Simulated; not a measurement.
Run report: C4H8O, molecular dynamics (part 1 of 3)

The run: molecular dynamics of C4H8O. Method and program: RKS PBE-d3bj/6-31G*.

The geometry comes from this level: PBE0-D4/def2-TZVP. Figures and captions count atoms from 1; the log counts them from 0 in places.

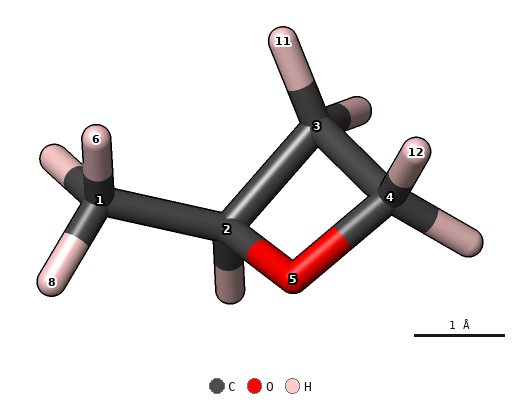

The starting structure (stick view, seen at an oblique angle; atoms are numbered from 1 in the order of the input). Bond lengths as drawn: C–C 1.50 to 1.53 Å, C–H 1.09 to 1.10 Å and C–O 1.43 to 1.44 Å.

### Key numbers

| quantity | value |
| --- | --- |
| outcome | finished |
| mean temperature over the second half | 520 K |
| trajectory | 30 steps, 30 fs |
| ensemble | nvt_nose_hoover |
| temperature in the input | 1000 K |
| time step | 1 fs |
| potential energy (last step) | −6315.5969 eV |
| mean-field energy (last step) | −6315.3582 eV |
| dispersion energy (last step) | −0.2387 eV |
| SCF solution under orbital rotations (last step) | stable |
| largest force (length of the vector) (last step) | 5.697 eV/Å |
| dipole moment (last step) | 1.49 D |
| hardware | 4 threads of Intel Xeon, 15 GiB of memory available, shared host |
| wall time | 22 s (CPU time 78 s) |
| peak memory | 0.2 GiB |

### Remarks

So short a trajectory is not equilibrated. The temperature stays far from the 1000 K of the thermostat over the second half: the run isn't equilibrated.

### Input file
```yaml
crystal:
  periodic: [false, false, false]
  atoms:
    - {symbol: C, position_ang: [-0.993877, 1.222858, 0.670826]}
    - {symbol: C, position_ang: [-0.126722, 0.509561, -0.326698]}
    - {symbol: C, position_ang: [1.018046, -0.374033, 0.185001]}
    - {symbol: C, position_ang: [0.361951, -1.459707, -0.667404]}
    - {symbol: O, position_ang: [-0.779685, -0.630629, -0.919982]}
    - {symbol: H, position_ang: [-1.313079, 0.538864, 1.460584]}
    - {symbol: H, position_ang: [-0.444941, 2.052698, 1.124927]}
    - {symbol: H, position_ang: [-1.884154, 1.628274, 0.184422]}
    - {symbol: H, position_ang: [0.197884, 1.204583, -1.113390]}
    - {symbol: H, position_ang: [2.030423, -0.076109, -0.084127]}
    - {symbol: H, position_ang: [0.965325, -0.562707, 1.258055]}
    - {symbol: H, position_ang: [0.088272, -2.391712, -0.165211]}
    - {symbol: H, position_ang: [0.900856, -1.696739, -1.592305]}
basis:
  gaussian: {orbitals: "6-31G*"}
hamiltonian: {xc: {name: PBE}, dispersion: d3bj}
md: {timestep: 1 fs, n_steps: 30, ensemble: nvt_nose_hoover, temperature: 1000, initial_velocities: maxwell_boltzmann, seed: 595}
```

Run as:
```bash
dft run in.yaml --threads 4 --pin off --events-out ev --progress --plain --max-ram 10444MiB
```

### Output
```
Functional definition: PBE
  name "PBE"
  cite "Perdew, Burke & Ernzerhof, Phys. Rev. Lett. 77, 3865 (1996) doi:10.1103/PhysRevLett.77.3865"
  parent pbe
  parameter kappa = 0.804
  parameter beta = 0.06672455060314922
  exchange = pbe_x(kappa = kappa, mu = beta*pi^2/3)
  correlation = pbe_c(beta = beta)
1155 factors; their error is unknown
mean field evaluation 1: about -6307.6704 eV, gradient 6.1e1 eV
mean field evaluation 2: about -6297.8843 eV, gradient 8.8e1 eV
mean field evaluation 4: about -6316.4213 eV, gradient 6.3e0 eV
mean field evaluation 8: about -6316.4046 eV, gradient 4.2e-1 eV
mean field evaluation 16: about -6316.4050 eV, gradient 7.0e-5 eV
mean field -6316.40498791 eV, -232.1236018926 hartree, gradient 2.7e-5 eV, S^2 0.000000; 0 other end points of the search recorded, 0 dependent functions left out
the calculation of the forces begins
reference -6316.40500914 eV, -232.1236026729 hartree; 20, 20 occupied and 71, 71 virtual orbitals, 1155 factors
md step     0: t =     0.00 fs  T =  1000.0 K  F+E_penalty+E_count = -6316.64562742 eV  E_kin = 1.421860 eV  conserved = -6315.22376743 eV  (28 SCF iters)
these checks for a lower state are left out or cut short: starts, cluster_reference, orbital_swaps, neighbouring_geometries, increment
1155 factors; their error is unknown
mean field -6316.13059166 eV, -232.1135180164 hartree, gradient 1.3e-5 eV, S^2 0.000000; 0 other end points of the search recorded, 0 dependent functions left out
the calculation of the forces begins
reference -6316.13061282 eV, -232.1135187942 hartree; 20, 20 occupied and 71, 71 virtual orbitals, 1155 factors
md step     1: t =     1.00 fs  T =   821.5 K  F+E_penalty+E_count = -6316.37124204 eV  E_kin = 1.168011 eV  conserved = -6315.20323644 eV  (29 SCF iters, 3 dispersion substeps)
[... from here on the SCF iterations and repeated set-up lines of each step are left out, up to the last step ...]
md step     2: t =     2.00 fs  T =   544.5 K  F+E_penalty+E_count = -6315.93250891 eV  E_kin = 0.774175 eV  conserved = -6315.15837773 eV  (30 SCF iters, 3 dispersion substeps)
md step     3: t =     3.00 fs  T =   518.4 K  F+E_penalty+E_count = -6315.91701856 eV  E_kin = 0.737143 eV  conserved = -6315.18001479 eV  (30 SCF iters, 3 dispersion substeps)
md step     4: t =     4.00 fs  T =   617.9 K  F+E_penalty+E_count = -6316.08000506 eV  E_kin = 0.878589 eV  conserved = -6315.20173504 eV  (30 SCF iters, 3 dispersion substeps)
md step     5: t =     5.00 fs  T =   611.1 K  F+E_penalty+E_count = -6316.06329058 eV  E_kin = 0.868913 eV  conserved = -6315.19495847 eV  (30 SCF iters, 3 dispersion substeps)
md step     6: t =     6.00 fs  T =   502.7 K  F+E_penalty+E_count = -6315.90168525 eV  E_kin = 0.714794 eV  conserved = -6315.18777191 eV  (30 SCF iters, 3 dispersion substeps)
md step     7: t =     7.00 fs  T =   366.8 K  F+E_penalty+E_count = -6315.70190107 eV  E_kin = 0.521578 eV  conserved = -6315.18149850 eV  (30 SCF iters, 3 dispersion substeps)
md step     8: t =     8.00 fs  T =   292.2 K  F+E_penalty+E_count = -6315.58350795 eV  E_kin = 0.415531 eV  conserved = -6315.16943452 eV  (30 SCF iters, 3 dispersion substeps)
md step     9: t =     9.00 fs  T =   391.7 K  F+E_penalty+E_count = -6315.72440655 eV  E_kin = 0.556929 eV  conserved = -6315.16929887 eV  (31 SCF iters, 3 dispersion substeps)
md step    10: t =    10.00 fs  T =   645.8 K  F+E_penalty+E_count = -6316.10963416 eV  E_kin = 0.918205 eV  conserved = -6315.19389151 eV  (31 SCF iters, 3 dispersion substeps)
md step    11: t =    11.00 fs  T =   822.0 K  F+E_penalty+E_count = -6316.38262843 eV  E_kin = 1.168808 eV  conserved = -6315.21726086 eV  (30 SCF iters, 3 dispersion substeps)
md step    12: t =    12.00 fs  T =   715.6 K  F+E_penalty+E_count = -6316.22065477 eV  E_kin = 1.017439 eV  conserved = -6315.20772666 eV  (29 SCF iters, 3 dispersion substeps)
md step    13: t =    13.00 fs  T =   464.7 K  F+E_penalty+E_count = -6315.81890395 eV  E_kin = 0.660718 eV  conserved = -6315.16356665 eV  (30 SCF iters, 3 dispersion substeps)
md step    14: t =    14.00 fs  T =   425.0 K  F+E_penalty+E_count = -6315.77051760 eV  E_kin = 0.604280 eV  conserved = -6315.17234214 eV  (30 SCF iters, 3 dispersion substeps)
md step    15: t =    15.00 fs  T =   559.5 K  F+E_penalty+E_count = -6315.98922427 eV  E_kin = 0.795471 eV  conserved = -6315.20073993 eV  (30 SCF iters, 3 dispersion substeps)
md step    16: t =    16.00 fs  T =   607.0 K  F+E_penalty+E_count = -6316.05329964 eV  E_kin = 0.863004 eV  conserved = -6315.19840186 eV  (30 SCF iters, 3 dispersion substeps)
md step    17: t =    17.00 fs  T =   523.9 K  F+E_penalty+E_count = -6315.92615265 eV  E_kin = 0.744885 eV  conserved = -6315.19052463 eV  (30 SCF iters, 3 dispersion substeps)
md step    18: t =    18.00 fs  T =   383.9 K  F+E_penalty+E_count = -6315.71789549 eV  E_kin = 0.545863 eV  conserved = -6315.18227554 eV  (48 SCF iters, 3 dispersion substeps)
md step    19: t =    19.00 fs  T =   293.1 K  F+E_penalty+E_count = -6315.57518828 eV  E_kin = 0.416734 eV  conserved = -6315.16949318 eV  (31 SCF iters, 3 dispersion substeps)
md step    20: t =    20.00 fs  T =   372.3 K  F+E_penalty+E_count = -6315.68702104 eV  E_kin = 0.529342 eV  conserved = -6315.16956917 eV  (30 SCF iters, 3 dispersion substeps)
md step    21: t =    21.00 fs  T =   608.3 K  F+E_penalty+E_count = -6316.04209007 eV  E_kin = 0.864851 eV  conserved = -6315.19047422 eV  (30 SCF iters, 3 dispersion substeps)
md step    22: t =    22.00 fs  T =   799.8 K  F+E_penalty+E_count = -6316.33324347 eV  E_kin = 1.137135 eV  conserved = -6315.21135262 eV  (30 SCF iters, 3 dispersion substeps)
md step    23: t =    23.00 fs  T =   747.4 K  F+E_penalty+E_count = -6316.25684617 eV  E_kin = 1.062768 eV  conserved = -6315.21158301 eV  (30 SCF iters, 3 dispersion substeps)
md step    24: t =    24.00 fs  T =   507.4 K  F+E_penalty+E_count = -6315.87381540 eV  E_kin = 0.721420 eV  conserved = -6315.17178405 eV  (30 SCF iters, 3 dispersion substeps)
md step    25: t =    25.00 fs  T =   422.0 K  F+E_penalty+E_count = -6315.74444162 eV  E_kin = 0.599998 eV  conserved = -6315.16529391 eV  (30 SCF iters, 3 dispersion substeps)
md step    26: t =    26.00 fs  T =   554.6 K  F+E_penalty+E_count = -6315.96429139 eV  E_kin = 0.788527 eV  conserved = -6315.19823395 eV  (30 SCF iters, 3 dispersion substeps)
md step    27: t =    27.00 fs  T =   633.5 K  F+E_penalty+E_count = -6316.07730168 eV  E_kin = 0.900684 eV  conserved = -6315.20113791 eV  (30 SCF iters, 3 dispersion substeps)
md step    28: t =    28.00 fs  T =   563.2 K  F+E_penalty+E_count = -6315.96616800 eV  E_kin = 0.800786 eV  conserved = -6315.19203482 eV  (30 SCF iters, 3 dispersion substeps)
md step    29: t =    29.00 fs  T =   418.5 K  F+E_penalty+E_count = -6315.74784007 eV  E_kin = 0.595030 eV  conserved = -6315.18127716 eV  (30 SCF iters, 3 dispersion substeps)
these checks for a lower state are left out or cut short: starts, cluster_reference, orbital_swaps, neighbouring_geometries, increment
1155 factors; their error is unknown
mean field -6315.35813048 eV, -232.0851305917 hartree, gradient 1.2e-5 eV, S^2 0.000000; 0 other end points of the search recorded, 0 dependent functions left out
the calculation of the forces begins
reference -6315.35815269 eV, -232.0851314077 hartree; 20, 20 occupied and 71, 71 virtual orbitals, 1155 factors
1155 factors; their error is unknown
mean field evaluation 256: about -6315.3578 eV, gradient 4.2e-1 eV
mean field -6315.35813048 eV, -232.0851305917 hartree, gradient 1.2e-5 eV, S^2 0.000000; 1 other end points of the search recorded, 0 dependent functions left out
the calculation of the forces begins
reference -6315.35815269 eV, -232.0851314077 hartree; 20, 20 occupied and 71, 71 virtual orbitals, 1155 factors
md step    30: t =    30.00 fs  T =   321.3 K  F+E_penalty+E_count = -6315.59684679 eV  E_kin = 0.456893 eV  conserved = -6315.16985183 eV  (49 SCF iters, 3 dispersion substeps)
```

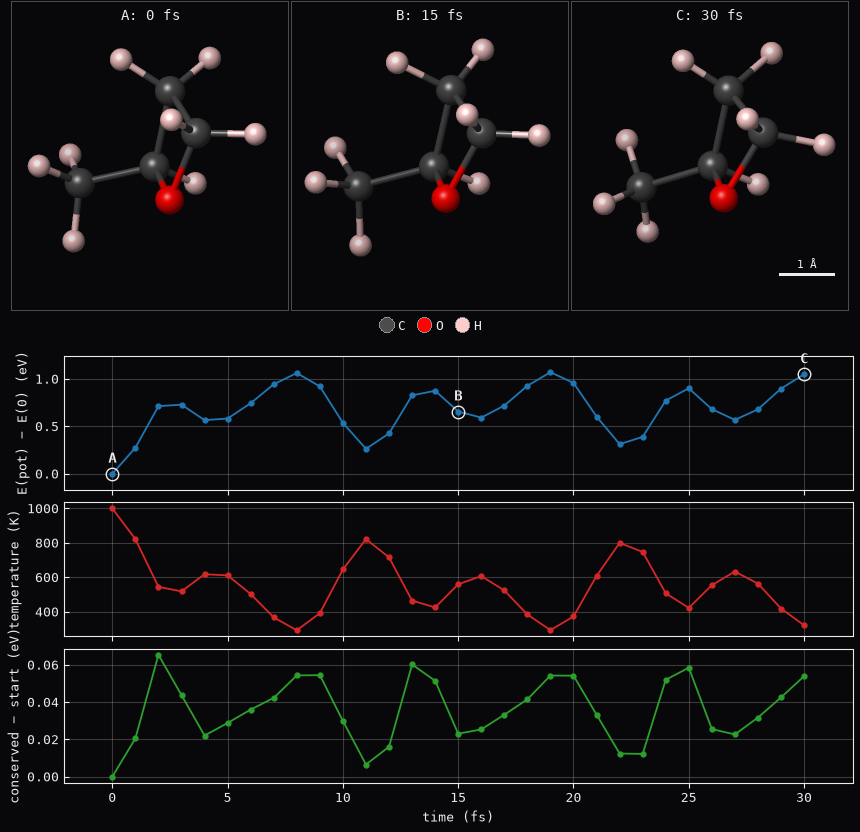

Frames of the molecular dynamics (ball-and-stick, seen at a tilt) above the curves, on which the letters mark them. The trajectory kept here has 31 frames over 30 fs. The temperature starts at 1000 K, ranges from 292 to 1000 K and averages 520 K over the second half. The potential energy ends 1.049 eV above its first value. The conserved quantity stays within 0.065 eV. After an unweighted best fit of the last frame on the first, the root-mean-square displacement is 0.31 Å, and H6 has moved furthest (0.56 Å).

```
Total energy: -6315.59686899 eV, -232.0939040702 hartree
Atom 0 at    -1.012883     1.333756     0.618193 Å, force     2.128402    -1.173527     1.034147 eV/Å
Atom 1 at    -0.150265     0.458986    -0.285920 Å, force    -0.376390     0.458814    -0.314893 eV/Å
Atom 2 at     1.003548    -0.441252     0.205399 Å, force     3.745900     3.727829    -2.127856 eV/Å
Atom 3 at     0.457456    -1.402823    -0.764469 Å, force    -0.833718    -0.694963    -2.308478 eV/Å
Atom 4 at    -0.830566    -0.712931    -0.796270 Å, force    -0.359364    -0.384323     0.150295 eV/Å
Atom 5 at    -1.809136     0.704255     1.025278 Å, force     0.148090    -0.049635     0.855187 eV/Å
Atom 6 at    -0.287474     1.850297     1.321733 Å, force    -1.023264    -0.619145     0.047357 eV/Å
Atom 7 at    -1.478596     2.099287     0.092023 Å, force    -1.077808     1.730480    -1.442477 eV/Å
Atom 8 at     0.156261     1.054735    -1.169274 Å, force     0.413456     0.177449     0.011717 eV/Å
Atom 9 at     2.157360     0.054062    -0.082689 Å, force    -2.900406    -1.484544     1.058461 eV/Å
Atom 10 at     0.948859    -0.715932     1.206451 Å, force    -0.077171    -0.569966     2.269010 eV/Å
Atom 11 at     0.270214    -2.444085    -0.399065 Å, force     0.620699     0.180868    -0.860678 eV/Å
Atom 12 at     0.932434    -1.194809    -1.830271 Å, force    -0.408428    -1.299336     1.628208 eV/Å
Dipole moment:     0.247435     0.104000     0.153786 e Å
```

### Trajectory as extended XYZ (Å, eV, eV/Å), 31 frames, from step=0 to step=30
```
13
Properties=species:S:1:pos:R:3:forces:R:3 step=0 time_fs=0.0 energy=-6316.64563 temperature=1000.0
C    -0.9939    1.2229    0.6708   -0.0061   0.0414   0.0209
C    -0.1267    0.5096   -0.3267    0.1274   0.1222   0.0682
C     1.0180   -0.3740    0.1850    0.1792   0.0118   0.0596
C     0.3620   -1.4597   -0.6674    0.1306  -0.0490   0.0581
O    -0.7797   -0.6306   -0.9200   -0.8578  -0.1574  -0.3702
H    -1.3131    0.5389    1.4606   -0.1120  -0.2260   0.2653
H    -0.4449    2.0527    1.1249    0.1637   0.2854   0.1606
H    -1.8842    1.6283    0.1844   -0.3109   0.1363  -0.1464
H     0.1979    1.2046   -1.1134    0.1473   0.2938  -0.2638
H     2.0304   -0.0761   -0.0841    0.3810   0.1084  -0.0726
H     0.9653   -0.5627    1.2581   -0.0035  -0.0590   0.3779
H     0.0883   -2.3917   -0.1652   -0.0808  -0.3769   0.1718
H     0.9009   -1.6967   -1.5923    0.2418  -0.1310  -0.3295
13
Properties=species:S:1:pos:R:3:forces:R:3 step=1 time_fs=1.0 energy=-6316.37124 temperature=821.5
C    -0.9944    1.2302    0.6778   -1.3418   0.0288  -1.0320
C    -0.1220    0.5178   -0.3253   -0.1478  -0.1358  -0.3536
C     1.0267   -0.3774    0.1812   -3.2108  -1.0048   1.9037
C     0.3688   -1.4692   -0.6793   -0.6568   1.1100   1.4770
O    -0.7804   -0.6382   -0.9143   -0.7923   0.2541  -0.3016
H    -1.3580    0.5229    1.4375    0.0993   0.0425   0.1945
H    -0.4389    2.0501    1.1108    0.2876   0.5512   0.5347
H    -1.9155    1.6680    0.1595    0.9038  -0.4120   0.4833
H     0.1808    1.2170   -1.1431    0.1117  -0.0436   0.2347
H     1.9593   -0.0627   -0.0461    3.5993   1.0029  -0.8895
H     0.9546   -0.5754    1.2943    0.0524   0.1368  -0.8543
H     0.0632   -2.3656   -0.1616    0.0387  -0.8908   0.2606
H     0.8732   -1.6685   -1.5800    1.0566  -0.6392  -1.6576
```
